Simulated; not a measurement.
# Second-order quadrupolar lines: ²³Na in NaOH

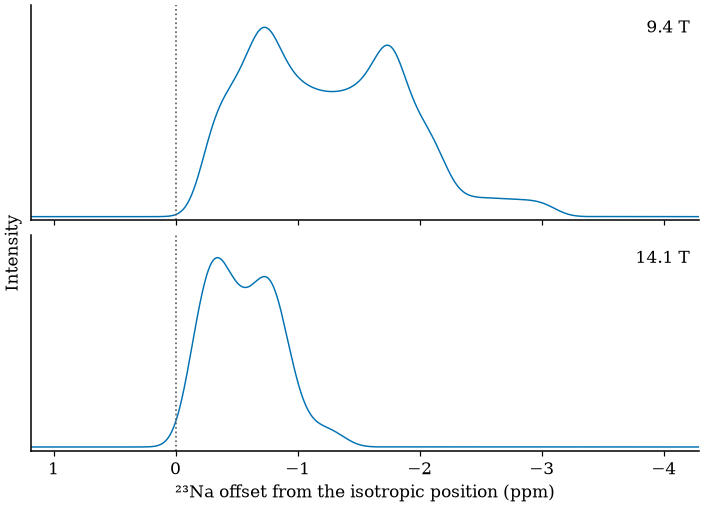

NaOH, orthorhombic, space group Pbcm (No. 57). The field gradients at the nuclei come from a PBEsol calculation by the program. ²³Na has spin 3/2. Drawn is its central transition under fast spinning, to second order in the quadrupolar coupling, with 0.25 ppm of broadening; dotted lines mark the isotropic shift.

| site | neighbours | atoms in the computed cell | C_Q (MHz) | η |
| --- | --- | --- | --- | --- |
| Na | six O at 2.33 to 2.52 Å | 4 | 0.74 | 0.29 |

One site gives one such line: its steps and horns come from crystallites in all orientations, not from several sites. The second-order effect pulls the line to the right of its isotropic position, the centre of gravity of Na by 1.3 ppm at 9.4 T and by 0.6 ppm at 14.1 T. In ppm it falls with the square of the field, so the line also narrows by the same factor, 2.2. NMR of NaOH has been measured on another structure (Cmcm).

Cost of the run (SCF and fields at the nuclei, PBEsol, NaHO, 12 atoms, k-mesh 6×3×3, cutoff 420 eV): 1.2 s of wall time on 4 threads of Arm Neoverse V2, shared host.
